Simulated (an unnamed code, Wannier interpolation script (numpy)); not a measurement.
**NbW: Hall response under strain**

How sensitive is the Hall response of NbW to the lattice?

Program: the unnamed code. Level of theory: PBE, plane waves, spinors with spin–orbit coupling; Wannier interpolation. Results are calculated unless marked as measured.

### Step 1. Set-up

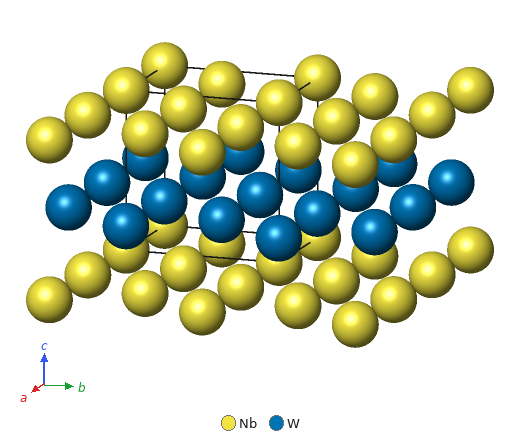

Start, viewed slightly off an axis; niobium yellow, tungsten blue. 3×2×1 cells are drawn. This picture shows the conventional cell, with its axes. Some periodic images of atoms are drawn too.

As a file:

```cif
data_structure
_symmetry_space_group_name_H-M 'P 1'
_symmetry_Int_Tables_number 1
_cell_length_a 2.7902
_cell_length_b 2.7902
_cell_length_c 4.5985
_cell_angle_alpha 90.000
_cell_angle_beta 90.000
_cell_angle_gamma 109.145
_cell_volume 33.82
loop_
_atom_site_label
_atom_site_type_symbol
_atom_site_fract_x
_atom_site_fract_y
_atom_site_fract_z
_atom_site_occupancy
Nb1 Nb 0.00000 0.00000 0.00000 1
W2 W 0.50000 0.50000 0.50000 1
```

The cell is taken from the Materials Project. The cell comes from a database of computed structures and need not be a phase that has been made.

### Step 2. SCF on spinors, the unnamed code

A spin Hall current needs spin–orbit coupling here, so the states are spinors from the start. The run fixes the density and the energy scale for the windows of the Wannier step. A path through the zone is solved too, as a test for the model.

Input file input.yaml:

```yaml
crystal:
  lattice:
    - [1.61742925, -2.2736268592, 0.0]
    - [1.61742925, 2.2736268592, 0.0]
    - [0.0, 0.0, 4.5984946638]
  atoms:
    - { symbol: Nb, position: [0.0, 0.0, 0.0] }
    - { symbol: W, position: [0.5, 0.5, 0.5] }
kpoints:
  mp_grid: { grid: [8, 8, 5] }
  band_path:
    path:
      - [0.0, 0.0, 0.0]
      - [-0.5, 0.5, 0.0]
      - [-0.3765179691, 0.6234820309, 0.0]
      - [0.3765179691, 0.3765179691, 0.0]
      - [0.0, 0.0, 0.0]
      - [0.0, 0.0, 0.5]
    npoints: 15
scf:
  occupations: { method: fermi_dirac, width: 0.05 }
  n_extra_bands: 27
  max_iter: 120
hamiltonian:
  xc: pbe
magnetization:
  noncollinear: true
  spin_orbit: true
output:
  write_bands: true
  eigenvalues: true
checkpoint:
  write: ck
```

The run is started by

```bash
> dft run input.yaml --threads 4 --pin off --max-ram 9216MiB --backend cpu --events-out ev --progress --plain --runs-dir out
```

Numbers of over 12 decimals in the logs are rounded to 6 here.

What it wrote:

```text
scf.n_extra_bands = 27 over 27 filled bands (N_el = 27.0): the run solves 54 bands
Engine: dft, x86_64-unknown-linux-gnu
Pseudopotentials: kind: paw_fr
Pseudopotential: Nb, paw_fr, valence charge 13, recommended cutoff 420 eV (normal), Nb.paw#standard-fr
Pseudopotential: W, paw_fr, valence charge 14, recommended cutoff 420 eV (normal), W.paw#standard-fr
Functional definition: PBE
[...]
k-point 0: bands = [... 23 lower, 19.5474, 19.5971, 19.5971, 19.8835, 19.8835, 21.4722, 21.4722, 22.6091, ... 23 higher]
  k-point 1: bands = [... 23 lower, 19.3576, 19.5497, 19.5497, 20.1933, 20.1933, 20.4660, 20.4660, 22.3985, ... 23 higher]
  k-point 2: bands = [... 23 lower, 18.8835, 18.9990, 18.9990, 19.3947, 19.3947, 21.3378, 21.3378, 22.0763, ... 23 higher]
  k-point 62: bands = [... 23 lower, 18.1957, 19.1852, 19.1852, 20.7461, 20.7461, 21.2541, 21.2541, 21.9258, ... 23 higher]
[key lines of the parts left out:]
SCF converged after 8 iterations
Magnetization: |M| = 0.0000 μB,  M = (+0.0000, +0.0000, +0.0000) μB
Free energy (F): -14962.857279 eV
Fermi energy:    19.759217 eV
```

The job ended after 11 s (4 threads of AMD EPYC 9R14 (Zen 4), shared host; peak memory 0.7 GiB; 22 s of CPU time).

Numbers from this step:

| Item | Value |
| --- | --- |
| Fermi energy | 19.76 eV |

The run, held to time reversal, converged; its Fermi energy lies at 19.76 eV on this program's zero.

### Step 3. Wannier functions

The dense sums are done on a tight-binding model made from this coarse mesh. The frozen window covers the Fermi energy, where the model has to be best; the outer window reaches high to give the trial orbitals states to project on.

Trial orbitals: Nb 5s, Nb 5p, Nb 4d, W 6s, W 6p and W 5d (36 spinor functions). The windows are counted from the Fermi energy of the run before: outer to 37.8 eV above it, frozen to 3.0 eV.

input.yaml, the sections that differ from step 2:

```yaml
kpoints:
  mp_grid: { grid: [8, 8, 5] }
checkpoint:
  read: ck
output:
  wannier:
    kmesh: [5, 5, 3]
    projections:
      - { species: Nb, l: s, shell: 5 }
      - { species: Nb, l: p, shell: 5 }
      - { species: Nb, l: d, shell: 4 }
      - { species: W, l: s, shell: 6 }
      - { species: W, l: p, shell: 6 }
      - { species: W, l: d, shell: 5 }
    seedname: w
    disentanglement: { window: [12.03, 57.52], frozen_window: [12.03, 22.76] }
# crystal, scf, hamiltonian, magnetization: as in step 2
```

What it wrote:

```text
Nb: the file doesn't list 5p, so it is added from the neutral free atom; the dataset's partial waves leave at most 1.7e-3 of an orbital's norm unspanned inside its sphere
W: the file doesn't list 6p, so it is added from the neutral free atom; the dataset's partial waves leave at most 4.2e-4 of an orbital's norm unspanned inside its sphere
[...]
Crystal: 2 atoms, lattice volume = 33.821 Å³
[...]
k-point 0: bands = [... 23 lower, 19.5474, 19.5971, 19.5971, 19.8835, 19.8835, 21.4722, 21.4722, 22.6091, ... 23 higher]
  k-point 1: bands = [... 23 lower, 19.3576, 19.5497, 19.5497, 20.1933, 20.1933, 20.4660, 20.4660, 22.3985, ... 23 higher]
  k-point 2: bands = [... 23 lower, 18.8835, 18.9990, 18.9990, 19.3947, 19.3947, 21.3378, 21.3378, 22.0764, ... 23 higher]
  k-point 62: bands = [... 23 lower, 18.1957, 19.1852, 19.1852, 20.7461, 20.7461, 21.2541, 21.2541, 21.9258, ... 23 higher]
[key lines of the parts left out:]
SCF converged after 2 iterations
Magnetization: |M| = 0.0000 μB,  M = (+0.0000, +0.0000, +0.0000) μB
Free energy (F): -14962.857279 eV
Fermi energy:    19.759210 eV
```

Wall time 16 s (4 threads); peak memory 0.93 GiB; 55 s of CPU time.

The run wrote the overlaps, projections and energies for the next step.

### Step 4. Sums over the zone

The spin Berry curvature peaks sharply where spin–orbit coupling splits states near the Fermi energy, so the sum is repeated on finer meshes, and a temperature smooths the occupation step.

A script picks the subspace from the projections, lowers the spread by a short descent, and takes spin and orbital operators from the orthonormalised projections. Pairs of states closer than 0.02 eV are damped in the spin and orbital sums (the key broadening serves the optics alone). Meshes are rounded to multiples of the Wannier mesh, and the results are averaged over the point group, which imposes its zeros and equalities. The tops of the windows are set anew from the energies on the Wannier mesh. The key l_leaves_out drops the listed p shells from the orbital operator. 

Input file berry.in:

```
seed = w
model = projections
fermi_energy = 19.75922
temperature = 100
threads = 4
electrons = 11
meshes = 20 20 12  45 45 27  65 65 39
reduce_mesh = true
outer_window = 12.03 56.14
frozen_window = 12.03 22.76
subspace_iterations = 15
spread_steps = 150
start = atomic
l_leaves_out = 2 5  # p shells of the metals
broadening = 0.1
bands_file = bands.tsv
path = 0 0 0  -0.5 0.5 0  -0.37651797 0.62348203 0  0.37651797 0.37651797 0  0 0 0  0 0 0.5
check_window = 1.5
```

The run is started by

```bash
> python berry.py berry.in
```

What it wrote:

```text
Wannier interpolation of Berry-phase quantities

 bands 86, functions 36, k-points 75 (5 5 3), neighbours 8
 states in the outer window: 60 to 68; frozen: 10 to 18
 subspace: Omega_I = 35.9827 A^2 after 15 iterations; least singular value of the projections 3.57e-02; spread descent 150 steps; share on the trial orbitals 0.9888
 total spread 43.7142 A^2
   n      centre (A)                     spread (A^2)
   1   -0.0006   -0.6316   -0.6196     1.3570
   2   -0.0003    0.6285    0.6230     1.3566
   3   -0.0005   -0.6226    0.6289     1.3576
   4    0.0001    0.6260   -0.6247     1.3583
   5    0.8743   -0.0002   -0.0004     1.3408
   6   -0.8742   -0.0001   -0.0003     1.3402
[...]
sums are averaged over 16 operations of the point group (8 with time reversal)
 Fermi level of the model for 11 electrons at 100 K: 19.7336 eV (-26 meV from the typed one)

 bands on the path within 1.5 eV of the Fermi level: miss against the run's own, r.m.s. 30.5 meV, largest 123 meV (712 levels)
 model ready after 18 s

 anomalous Hall conductivity at the Fermi level (S/cm)
   mesh            T = 0: yz          zx          xy    |  T: yz          zx          xy       seconds   points summed
   20   20   12          0.0         0.0         0.0  |         0.0         0.0         0.0       3.0      4800
   45   45   27          0.0         0.0         0.0  |         0.0         0.0         0.0       5.6      9375
   65   65   39          0.0         0.0         0.0  |         0.0         0.0         0.0      14.8     25725
 mesh 20 20 12: spin Hall z:xy x:yz y:zx    -614.6    -647.8    -691.5; orbital    4177.1    4331.7    4220.9; Nernst   0.000   0.000   0.000
 mesh 45 45 27: spin Hall z:xy x:yz y:zx    -620.9    -665.7    -711.1; orbital    4206.0    4338.4    4199.9; Nernst   0.000   0.000   0.000
 mesh 65 65 39: spin Hall z:xy x:yz y:zx    -615.1    -681.9    -708.5; orbital    4203.3    4335.9    4204.6; Nernst   0.000   0.000   0.000
 largest part removed by the averaging on the shifted mesh 20 20 12 (noise of model and mesh): ahc 7, shc 52, ohc 28

 at the Fermi level, T = 100 K: states below 11.002, density of states 1.141 /eV a cell
[...]
plasma energies xx yy zz (eV):    7.701    7.748    7.593
[...]
spin Hall conductivity ((hbar/e) S/cm); rows current, columns field
   x         0.0        0.0        0.0
             0.0        0.0     -681.9
             0.0      608.5        0.0
   y         0.0        0.0      779.1
             0.0        0.0        0.0
          -708.5        0.0        0.0
   z         0.0     -615.1        0.0
           693.0        0.0        0.0
             0.0        0.0        0.0
 orbital (atom-centred) Hall conductivity ((hbar/e) S/cm); rows current, columns field
   x         0.0        0.0        0.0
             0.0        0.0     4335.9
             0.0    -4455.5        0.0
   y         0.0        0.0    -4184.4
             0.0        0.0        0.0
          4204.6        0.0        0.0
   z         0.0     4203.3        0.0
         -4312.1        0.0        0.0
             0.0        0.0        0.0
[...]
done after 42 s
```

Wall time 42 s (4 threads); peak memory 0.45 GiB.

Counting electrons on the dense mesh moves the Fermi energy by -26 meV from the typed one; the mesh and smearing of the self-consistent run and the miss of the model all enter. All sums of the script use the moved value.

The model follows the run's bands within 1.5 eV of the Fermi energy to 31 meV r.m.s. and 123 meV at worst, inside the 50 and 400 meV that were set as limits.

On the meshes from coarse to fine the spin Hall component z:xy at 100 K reads -615, -621 and -615 (hbar/e) S/cm. The last step changes it by under 1 %, so at the Fermi energy the sum has settled for this model.

T = 100 K, mesh [65, 65, 39]. The spin Hall conductivity by shift of the Fermi energy, zero at the neutral filling; values in (hbar/e) S/cm:

```
shift of the Fermi energy (eV)   z:xy  x:yz   y:zx
                          -1.4   -875  -264   -422
                          -1.2  -1176  -652   -807
                          -1.0   -438  -654   -655
                          -0.8   -155  -529   98.7
                          -0.6   -443  -795   82.2
                          -0.4   -347  -212  -13.3
                          -0.2   -466  -314   -335
                           0.0   -615  -682   -709
                           0.2   -796  -731   -931
                           0.4   -585  -557   -809
                           0.6   -525  -390   -558
                           0.8   -534  -439   -682
                           1.0   -427  -428   -759
                           1.2   -274  -397   -642
                           1.4    261  -225   -499
```

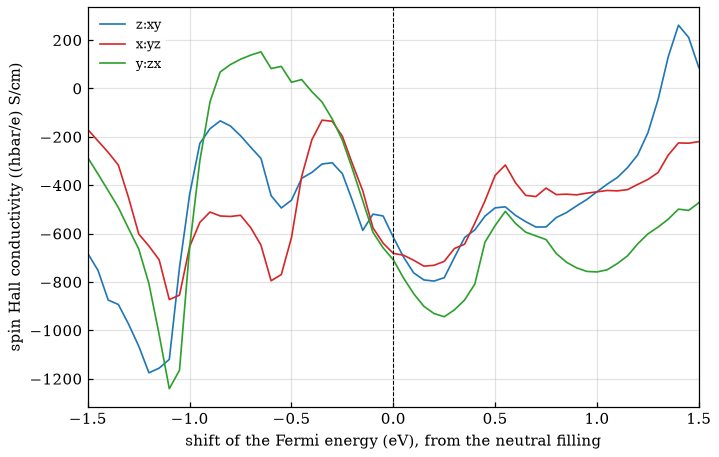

Spin Hall conductivity against shift of the Fermi energy.

### Step 5. The state with spin–orbit coupling, the unnamed code

The cell is changed (volume strain +0.030, counted from the unstrained cell), and the chain is run anew.

The cell differs from the one that the last finished run ended in (a 2.790 → 2.818 Å, b 2.790 → 2.818 Å, c 4.598 → 4.644 Å).

input.yaml, the sections that differ from step 3:

```yaml
crystal:
  lattice:
    - [1.63344444, -2.29613948, 0.0]
    - [1.63344444, 2.29613948, 0.0]
    - [0.0, 0.0, 4.64402728]
  atoms:
    - { symbol: Nb, position: [0.0, 0.0, 0.0] }
    - { symbol: W, position: [0.5, 0.5, 0.5] }
kpoints:
  mp_grid: { grid: [8, 8, 5] }
  band_path:
    path:
      - [0.0, 0.0, 0.0]
      - [-0.5, 0.5, 0.0]
      - [-0.3765179688, 0.6234820312, 0.0]
      - [0.3765179688, 0.3765179688, 0.0]
      - [0.0, 0.0, 0.0]
      - [0.0, 0.0, 0.5]
    npoints: 15
output:
  write_bands: true
  eigenvalues: true
checkpoint:
  write: ck
# scf, hamiltonian, magnetization: as in step 3
```

The run is started by

```bash
> dft run input.yaml --threads 4 --pin off --max-ram 9216MiB --backend cpu --events-out ev --progress --plain --runs-dir out
```

What it wrote:

```text
[...]
Crystal: 2 atoms, lattice volume = 34.836 Å³
Basis set: ecut = 420 eV, 661 PW (Γ)
Bands: 54, of which v1, the nominal top of the filled ones, is band 27 counted from 1 (26 counted from 0)
Symmetry: 8 space group operations + 8 with time reversal
[...]
k-points: 63 of 320
Projection manifold: j_resolved (fully-relativistic pseudo-atomic orbitals)
[...]
k-point 0: bands = [... 23 lower, 18.9058, 18.9527, 18.9527, 19.2393, 19.2393, 20.6854, 20.6854, 21.8560, ... 23 higher]
  k-point 1: bands = [... 23 lower, 18.7263, 18.9088, 18.9088, 19.5312, 19.5312, 19.7208, 19.7208, 21.6620, ... 23 higher]
  k-point 2: bands = [... 23 lower, 18.2745, 18.3501, 18.3501, 18.7513, 18.7513, 20.6290, 20.6290, 21.3515, ... 23 higher]
  k-point 62: bands = [... 23 lower, 17.5853, 18.5588, 18.5588, 20.0589, 20.0589, 20.5552, 20.5552, 21.2012, ... 23 higher]
[key lines of the parts left out:]
SCF converged after 9 iterations
Magnetization: |M| = 0.0000 μB,  M = (+0.0000, +0.0000, +0.0000) μB
Free energy (F): -14962.843757 eV
Fermi energy:    19.081369 eV
```

Elapsed: 5.8 s, on 4 threads; peak memory 0.69 GiB; 22 s of CPU time.

This step gave:

```
Fermi energy : 19.08 eV
```

The run, held to time reversal, converged; its Fermi energy lies at 19.08 eV on this program's zero.

### Step 6. Overlaps and projections

The Wannier step is made anew for this run.

Trial orbitals: Nb 5s, Nb 5p, Nb 4d, W 6s, W 6p and W 5d (36 spinor functions). The windows are counted from the Fermi energy of the run before: outer to 37.0 eV above it, frozen to 3.0 eV.

input.yaml, the sections that differ from step 5:

```yaml
kpoints:
  mp_grid: { grid: [8, 8, 5] }
checkpoint:
  read: ck
output:
  wannier:
    kmesh: [5, 5, 3]
    projections:
      - { species: Nb, l: s, shell: 5 }
      - { species: Nb, l: p, shell: 5 }
      - { species: Nb, l: d, shell: 4 }
      - { species: W, l: s, shell: 6 }
      - { species: W, l: p, shell: 6 }
      - { species: W, l: d, shell: 5 }
    seedname: w
    disentanglement: { window: [11.48, 56.11], frozen_window: [11.48, 22.08] }
# crystal, scf, hamiltonian, magnetization: as in step 5
```

What it wrote:

```text
[...]
Crystal: 2 atoms, lattice volume = 34.836 Å³
Basis set: ecut = 420 eV, 661 PW (Γ)
Bands: 54, of which v1, the nominal top of the filled ones, is band 27 counted from 1 (26 counted from 0)
Symmetry: 8 space group operations + 8 with time reversal
[...]
k-points: 63 of 320
Projection manifold: j_resolved (fully-relativistic pseudo-atomic orbitals)
[...]
k-point 0: bands = [... 23 lower, 18.9058, 18.9527, 18.9527, 19.2392, 19.2392, 20.6854, 20.6854, 21.8560, ... 23 higher]
  k-point 1: bands = [... 23 lower, 18.7263, 18.9088, 18.9088, 19.5312, 19.5312, 19.7208, 19.7208, 21.6620, ... 23 higher]
  k-point 2: bands = [... 23 lower, 18.2745, 18.3501, 18.3501, 18.7513, 18.7513, 20.6290, 20.6290, 21.3515, ... 23 higher]
  k-point 62: bands = [... 23 lower, 17.5853, 18.5588, 18.5588, 20.0589, 20.0589, 20.5552, 20.5552, 21.2012, ... 23 higher]
[key lines of the parts left out:]
SCF converged after 3 iterations
Magnetization: |M| = 0.0000 μB,  M = (+0.0000, +0.0000, +0.0000) μB
Free energy (F): -14962.843757 eV
Fermi energy:    19.081365 eV
```

Elapsed: 17 s, on 4 threads; peak memory 0.94 GiB; 56 s of CPU time.

The run wrote the overlaps, projections and energies for the next step.

### Step 7. Berry-phase sums

The script again builds its own model from the overlaps and sums it.

Input file berry.in:

```
seed = w
model = projections
fermi_energy = 19.08137
temperature = 100
threads = 4
electrons = 11
meshes = 20 20 12  45 45 27  65 65 39
reduce_mesh = true
outer_window = 11.48 54.72
frozen_window = 11.48 22.08
subspace_iterations = 15
spread_steps = 150
start = atomic
l_leaves_out = 2 5  # p shells of the metals
broadening = 0.05
bands_file = bands.tsv
path = 0 0 0  -0.5 0.5 0  -0.37651797 0.62348203 0  0.37651797 0.37651797 0  0 0 0  0 0 0.5
check_window = 1.5
```

The run is started by

```bash
> python berry.py berry.in
```

What it wrote:

```text
Wannier interpolation of Berry-phase quantities

 bands 86, functions 36, k-points 75 (5 5 3), neighbours 8
 states in the outer window: 60 to 68; frozen: 10 to 18
 subspace: Omega_I = 36.2948 A^2 after 15 iterations; least singular value of the projections 3.79e-02; spread descent 150 steps; share on the trial orbitals 0.9890
 total spread 44.2223 A^2
   n      centre (A)                     spread (A^2)
   1    0.8799   -0.0015    0.0008     1.3579
   2    0.8772   -0.0042    0.0031     1.3554
   3   -0.0009    0.6214   -0.6291     1.3716
   4   -0.0013   -0.6358   -0.6307     1.3784
   5   -0.8797   -0.0032    0.0010     1.3525
   6   -0.8783   -0.0010    0.0024     1.3557
[...]
sums are averaged over 16 operations of the point group (8 with time reversal)
 Fermi level of the model for 11 electrons at 100 K: 19.0586 eV (-23 meV from the typed one)

 bands on the path within 1.5 eV of the Fermi level: miss against the run's own, r.m.s. 33.0 meV, largest 156 meV (754 levels)
 model ready after 19 s

 anomalous Hall conductivity at the Fermi level (S/cm)
   mesh            T = 0: yz          zx          xy    |  T: yz          zx          xy       seconds   points summed
   20   20   12          0.0         0.0         0.0  |         0.0         0.0         0.0       3.0      4800
   45   45   27          0.0         0.0         0.0  |         0.0         0.0         0.0       5.5      9375
   65   65   39          0.0         0.0         0.0  |         0.0         0.0         0.0      15.2     25725
 mesh 20 20 12: spin Hall z:xy x:yz y:zx    -514.0    -643.7    -625.4; orbital    4120.9    4361.8    4100.6; Nernst   0.000   0.000   0.000
 mesh 45 45 27: spin Hall z:xy x:yz y:zx    -535.3    -655.5    -761.8; orbital    4130.5    4200.6    4074.2; Nernst   0.000   0.000   0.000
 mesh 65 65 39: spin Hall z:xy x:yz y:zx    -552.2    -660.7    -713.0; orbital    4118.9    4297.1    4078.7; Nernst   0.000   0.000   0.000
 largest part removed by the averaging on the shifted mesh 20 20 12 (noise of model and mesh): ahc 134, shc 42, ohc 56

 at the Fermi level, T = 100 K: states below 11.002, density of states 1.257 /eV a cell
[...]
plasma energies xx yy zz (eV):    7.262    7.330    7.505
[...]
spin Hall conductivity ((hbar/e) S/cm); rows current, columns field
   x         0.0        0.0        0.0
             0.0        0.0     -660.7
             0.0      606.4        0.0
   y         0.0        0.0      715.5
             0.0        0.0        0.0
          -713.0        0.0        0.0
   z         0.0     -552.2        0.0
           649.8        0.0        0.0
             0.0        0.0        0.0
 orbital (atom-centred) Hall conductivity ((hbar/e) S/cm); rows current, columns field
   x         0.0        0.0        0.0
             0.0        0.0     4297.1
             0.0    -4369.0        0.0
   y         0.0        0.0    -4067.7
             0.0        0.0        0.0
          4078.7        0.0        0.0
   z         0.0     4118.9        0.0
         -4267.7        0.0        0.0
             0.0        0.0        0.0
[...]
done after 43 s
```

Elapsed: 43 s, on 4 threads; peak memory 0.43 GiB; 2 min of CPU time.

Counting electrons on the dense mesh moves the Fermi energy by -23 meV from the typed one; the mesh and smearing of the self-consistent run and the miss of the model all enter. All sums of the script use the moved value.

The model follows the run's bands within 1.5 eV of the Fermi energy to 33 meV r.m.s. and 156 meV at worst, inside the 50 and 400 meV that were set as limits.

On the meshes from coarse to fine the spin Hall component z:xy at 100 K reads -514, -535 and -552 (hbar/e) S/cm. The last step changes it by about 3 %, in the same direction as the step before and not much less, so it is still drifting.

[end of part 1 of 2]

[Logs and program files are shortened in this print: banners, set-up blocks, solver, clock and traceback lines can be left out without a mark of their own.]

[Logs are printed without paths, hosts, clocks, repeated set-up lines and the standing remarks that a program may print on its own settings, such as how far it seeks lower states.]

[Hosts, paths, dates, database ids (printed as entryN), source tags and the programs' standing remarks are cut or masked in the printed files.]

[Where a cell is said to come from a database of computed structures, the database is the Materials Project.]

[Lattice constants of own cells that a recipe calls measured were typed without a cited source.]
